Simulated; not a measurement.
W₃N₄: single-point calculation

System: W₃N₄ (P1, 7 atoms in the cell).
Method: DFT PBE, scalar-relativistic, plane waves, PAW, no spin polarisation.

The structure derives from an entry of the Crystallography Open Database. Figures and captions count atoms from 1; the log counts them from 0 in places.

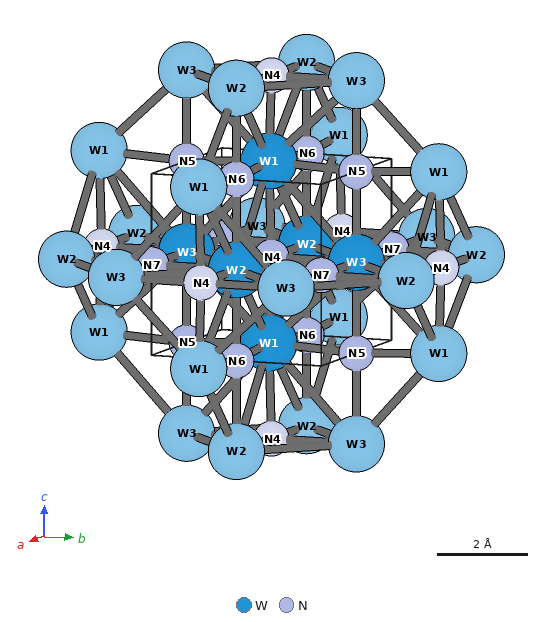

Figure 1. The structure as given in the input (ball-and-stick view of the cell of the calculation, seen slightly off an axis; neighbours outside the cell are drawn fainter; atoms are numbered from 1 in the order of the input).

**The input**
```yaml
crystal:
  lattice:
    - [4.122, 0.0, 0.0]
    - [0.0, 4.122, 0.0]
    - [0.0, 0.0, 4.122]
  atoms:
    - { symbol: W, position: [0.4833631499, 0.4781803699, 0.023903106] }
    - { symbol: W, position: [0.0, 0.5, 0.5] }
    - { symbol: W, position: [0.5, 0.0, 0.5] }
    - { symbol: "N", position: [0.5, 0.5, 0.5] }
    - { symbol: "N", position: [0.5, 0.0, 0.0] }
    - { symbol: "N", position: [0.0, 0.5, 0.0] }
    - { symbol: "N", position: [0.0, 0.0, 0.5] }
basis:
  ecutwfc: 500
  fft_grid_basis: typed
kpoints:
  mp_grid: { grid: [6, 6, 6] }
hamiltonian:
  xc: pbe
scf:
  occupations: { method: gaussian, width: 0.05 }
output:
  forces: true
  stress: true
  eigenvalues: true
  bader: true
  write_density: true
  volumetric_format: npy
```

Machine: 2 threads of AMD EPYC (Zen 3), 32 GiB of memory available, shared host.

Launched with:
```bash
dft run input.yaml --threads 2 --pin off --max-ram 4096MiB --backend cpu --events-out ev --progress --plain --runs-dir out
```

**Log**
```
Engine: dft, x86_64-unknown-linux-gnu
Pseudopotentials: kind: paw
Pseudopotential: W, paw, valence charge 14, recommended cutoff 420 eV (normal), W.paw
Pseudopotential: N, paw, valence charge 5, recommended cutoff 420 eV (normal), N.paw
Functional definition: PBE
  parameter kappa = 0.804
  parameter beta = 0.06672455060314922
  exchange = pbe_x(kappa = kappa, mu = beta*pi^2/3)
  correlation = pbe_c(beta = beta)
Crystal: 7 atoms, lattice volume = 70.036 Å³
Basis set: ecut = 500 eV, 1791 PW (Γ), exchange–correlation on 64×64×64 points (8 copies of the dense FFT grid, shifted against one another)
Bands: 38, of which v1, the nominal top of the filled ones, is band 31 counted from 1 (30 counted from 0)
Symmetry: 1 space group operations
Space group: P1 (ITA 1), of the structure as read, at distance tolerance 4.1e-5 Å
k-points: 112 of 216 (time reversal used)
Non-local potential: W, projectors of the file, l = 0: 3, l = 1: 2, l = 2: 2, l = 3: 1
Non-local potential: N, projectors of the file, l = 0: 2, l = 1: 2, l = 2: 1
PAW form: soft (Blöchl's): semilocal exchange-correlation on the pseudo side does not see the compensation charge
PAW one-centre angular grid: W, 590 points (default); XC on 64 Gauss nodes
PAW one-centre angular grid: N, 110 points (default); XC on 64 Gauss nodes
Initial density: superposition of atomic densities (neutral atoms: chi_scale 0, normalization atom), corrected by the library's trained network
Initial wavefunctions: pseudopotential atomic-orbital guess
Functional: x = pbe(κ = 0.804, μ = 0.2195149727645171), c = pbe(β = 0.06672455060314922)
SCF iter   1: F=—  HF=-32690.360879 eV  |F-HF|=—  |Δ(HF+E_count)|=         —  Δρ=9.00e-3  dr2=3.73e-2  ethr=1.77e-3  ⟨swp⟩=7.0  Hψ=18191  notcnv=0
preconditioner: auto → LDOS  [metal: Δε(μ)=0.007 eV  Ē_g=9.720 eV  σ=0.050 eV  W_gap=0.07  n_scr=26 (ndim 8)  ℏωp=27.4 eV  f_vac=0.016  D(μ)=3.72/eV (n_scr^D=32)  β→1.0]
SCF iter   2: F=—  HF=-32690.357703 eV  |F-HF|=—  |Δ(HF+E_count)|=   3.18e-3  Δρ=4.44e-3  dr2=9.81e-3  ethr=6.02e-5  ⟨swp⟩=2.9  Hψ=9521  notcnv=0  defer=136
SCF iter   3: F=—  HF=-32690.354790 eV  |F-HF|=—  |Δ(HF+E_count)|=   2.91e-3  Δρ=8.54e-4  dr2=5.04e-4  ethr=1.58e-5  ⟨swp⟩=2.4  Hψ=7638  notcnv=0  defer=136
SCF iter   4: F=—  HF=-32690.354719 eV  |F-HF|=—  |Δ(HF+E_count)|=   7.05e-5  Δρ=2.76e-4  dr2=6.68e-5  ethr=8.13e-7  ⟨swp⟩=2.1  Hψ=6502  notcnv=0  defer=136
SCF iter   5: F=—  HF=-32690.354703 eV  |F-HF|=—  |Δ(HF+E_count)|=   1.58e-5  Δρ=1.03e-4  dr2=9.41e-6  ethr=1.08e-7  ⟨swp⟩=2.0  Hψ=6328  notcnv=0  defer=136
SCF iter   6: F=—  HF=-32690.354702 eV  |F-HF|=—  |Δ(HF+E_count)|=   1.14e-6  Δρ=3.42e-5  dr2=9.43e-7  ethr=1.52e-8  ⟨swp⟩=2.0  Hψ=6253  notcnv=0  defer=136
SCF iter   7: F=-32690.354702 eV  HF=-32690.354702 eV  |F-HF|=2.12e-8  |Δ(HF+E_count)|=   1.68e-7  Δρ=8.68e-6  dr2=4.71e-8  ethr=1.61e-10  ⟨swp⟩=9.4  Hψ=22056  notcnv=0
SCF 1 converged in 7 iterations: F = -32690.354702 eV  dr2 = 4.71e-8
  greatest PAW one-centre occupation: 1.000 electrons in one spin orbital (limit 2), on the W atom at site 1 (counted from 0), in its partial waves of l = 0
```

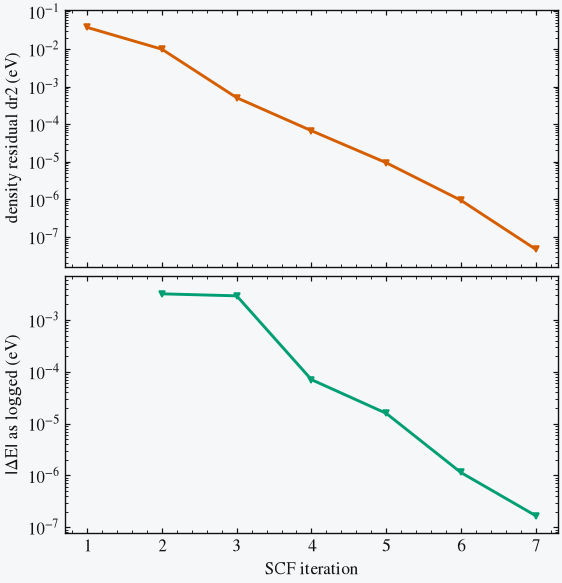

Figure 2. Convergence of the self-consistent field: density residual dr2 and size of the energy change against the SCF iteration. The residual falls at every step.

```
SCF converged after 7 iterations
Free energy (F): -32690.354702 eV
Harris-Foulkes:  -32690.354702 eV  (|F-HF|=2.12e-8)
Internal energy: -32690.349034 eV  (E = F + TS)
E sigma→0 (E₀):  -32690.351868 eV
Entropy (-TS):   -0.005668 eV (-0.810 meV/atom)
Fermi energy:    20.418419 eV
--- Per-component energies (eV) ---
  E_band       = -211.368941
  E_kinetic    = 1899.056179
  E_local      = -2837.231463  (includes V_loc(G=0)·N_el)
  E_nonlocal   = 183.740462
  E_hartree    = 1013.090061
  E_xc         = -1047.246912
  E_vxc        = -1030.138757  (∫ρ·V_xc dr)
  E_paw        = -26197.962472  (= ΣΔE_a)
  E_vpaw       = -452.976536  (= ΣTr[D̂ρ^β])
  E_aug_tail   = -0.000060  (compensation charges beyond the density's cutoff)
  E_ewald      = -5703.794828
  E_smearing   = -0.005668  (= −TS)
  E_closure    = 0.000000  (closes the sum)
  Σ components = -32690.354702   (vs F -32690.354702, Δ=0.00e0)
--- Forces (eV/Å), atoms counted from 1 ---
  atom   1  W      0.13489697     0.39437923    -0.34957043
  atom   2  W      0.56831830    -0.14174851    -0.27960078
  atom   3  W     -0.10539785     0.56884411    -0.27695407
  atom   4  N      0.60912307     0.72471480     2.16531501
  atom   5  N     -0.06627930    -1.31579448    -0.67131695
  atom   6  N     -1.03567818    -0.09477844    -0.65643782
  atom   7  N     -0.10499828    -0.13563317     0.06855368
  max |Σ_I F_I| component: 1.65e-5 eV/Å
--- Stress (GPa, compression-positive) ---
       27.448193       0.102585       1.131876
        0.102585      28.518742       1.373272
        1.131876       1.373272      32.065432
  P = ⅓ Tr σ = 29.3441 GPa (293.441 kbar)
--- Band table (eV; the first three rows and the last of 112) ---
  k-point 0: bands = ["-55.2485", "-55.1617", "-55.1444", "-20.0476", "-20.0422", "-19.9974", "-19.4695", "-19.4511", "-19.4027", "-19.2984", "-19.2956", "-19.2445", "0.3858", "2.7018", "3.7942", "3.8622", "13.6776", "13.7103", "13.7764", "14.4882", "14.4998", "14.5533", "15.9002", "16.0402", "16.1017", "16.8404", "16.8798", "16.9490", "17.9259", "18.0827", "18.1273", "19.5534", "19.5719", "19.9828", "20.1921", "20.3717", "22.0845", "23.3657"]
  k-point 1: bands = ["-55.2438", "-55.1617", "-55.1491", "-20.0333", "-20.0197", "-19.9566", "-19.4879", "-19.4573", "-19.4010", "-19.3207", "-19.3092", "-19.2902", "0.6103", "2.8765", "3.8194", "4.0910", "12.9505", "13.5219", "13.5581", "14.1924", "14.2201", "14.6159", "14.8473", "15.6429", "16.3643", "16.4330", "17.1585", "17.2325", "17.4217", "17.4969", "17.5390", "19.5850", "20.2134", "20.4947", "20.5901", "21.8114", "22.7415", "23.2726"]
  k-point 2: bands = ["-55.2326", "-55.1628", "-55.1592", "-19.9957", "-19.9682", "-19.8533", "-19.5334", "-19.4913", "-19.4155", "-19.3914", "-19.3433", "-19.3371", "1.1131", "3.2301", "3.9072", "4.6172", "11.5449", "12.9448", "13.1679", "13.3092", "13.7790", "13.9355", "13.9657", "14.8003", "16.3293", "16.4662", "16.7993", "16.8405", "16.9839", "18.6192", "18.7120", "19.2232", "20.3771", "21.6477", "21.7045", "22.4556", "22.5170", "23.2687"]
  k-point 111: bands = ["-55.1954", "-55.1878", "-55.1707", "-20.5097", "-19.8837", "-19.8573", "-19.8386", "-19.4272", "-19.3935", "-19.1994", "-19.1450", "-19.1400", "3.5574", "5.5790", "5.6350", "5.6462", "9.1190", "9.1353", "9.2071", "11.3327", "12.2044", "12.2232", "12.3122", "12.3756", "12.4114", "12.5275", "17.4022", "17.4303", "21.5608", "21.6256", "21.7299", "22.1059", "22.2573", "22.2947", "23.1520", "23.2206", "23.4261", "25.8947"]
--- Bader charges: 7 sites ---
  site symbol  charge [e]  shift [e]
     0      W      2.0033     0.0008
     1      W      1.9883     0.0005
     2      W      1.9854     0.0005
     3      N     -1.7215     0.0001
     4      N     -1.4144     0.0002
     5      N     -1.4180     0.0000
     6      N     -1.4230     0.0003
  estimated error of the sums over rays = 6.2e-4 e
```

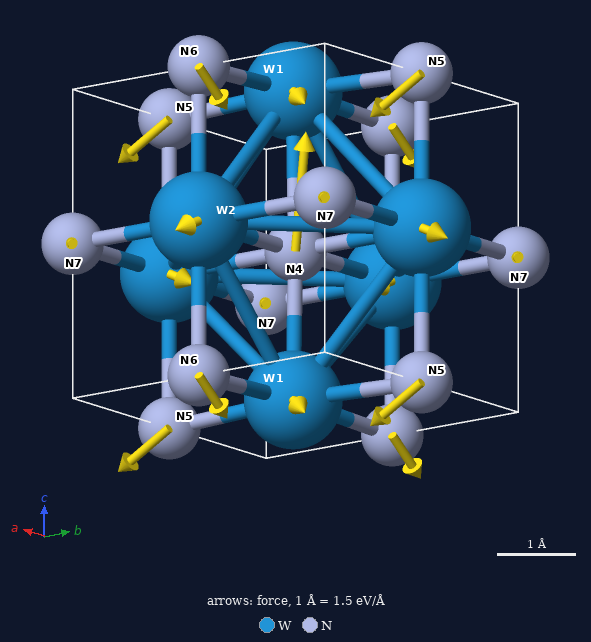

Figure 3. Forces on the atoms as yellow arrows (ball-and-stick view of the cell of the calculation, seen at an oblique angle; atoms are numbered from 1 in the order of the input). The largest act on N4 (2.36 eV/Å); N5 (1.48 eV/Å); N6 (1.23 eV/Å). The geometry is not a stationary point of this energy.

**Summary**

| quantity | value |
| --- | --- |
| outcome | converged |
| space group (tolerance 0.01 Å) | P1 (1) |
| electrons treated | 62 |
| free energy | −32690.3547 eV |
| Fermi energy | 20.418 eV |
| gap on the k-point mesh | none (metallic) |
| pressure | 29.34 GPa |
| largest force (length of the vector) | 2.363 eV/Å |
| wall time | 90 s (CPU time 3 min) |
| peak memory | 0.56 GiB |

Spin–orbit coupling is left out, which matters for W. The cell is under a pressure of 29 GPa at this level, so it is not at its equilibrium volume.
